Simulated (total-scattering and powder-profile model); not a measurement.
# Ripples and resolution in the pair distribution function of ScAl

ScAl (space group Cmcm, No. 63); a = 4.327 Å, b = 10.500 Å and c = 3.771 Å (computed by DFT). G(r) was computed from the structure for neutrons, with the data cut at Q = 8 and 30 Å⁻¹.

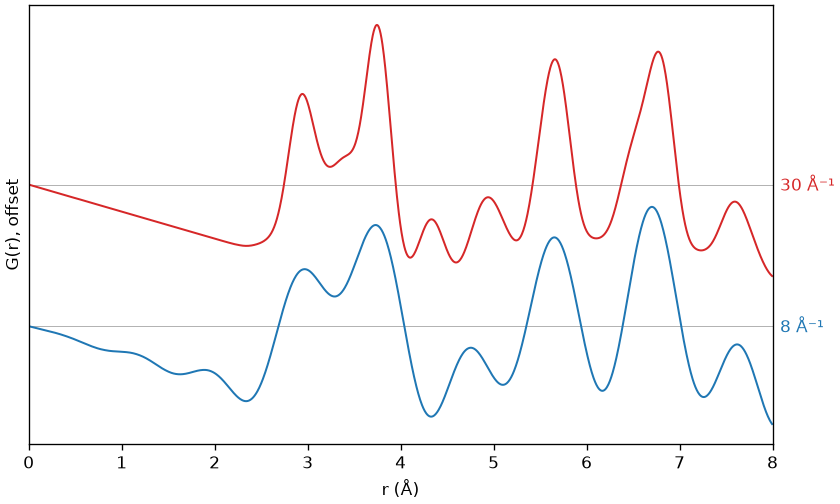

Two distances can be told apart only if they differ by about π/Q_max, which is 0.39 Å at 8 Å⁻¹ and 0.10 Å at 30 Å⁻¹. Thermal motion sets another limit: the pairs at the first distance alone give a peak about 0.32 Å wide, however far the data go. The cut also leaves ripples around every peak, with a period of about 2π/Q_max, 0.79 Å in the lowest curve. They are no distances, though they look like small peaks. Whether ScAl takes this structure at room conditions isn't tested here.
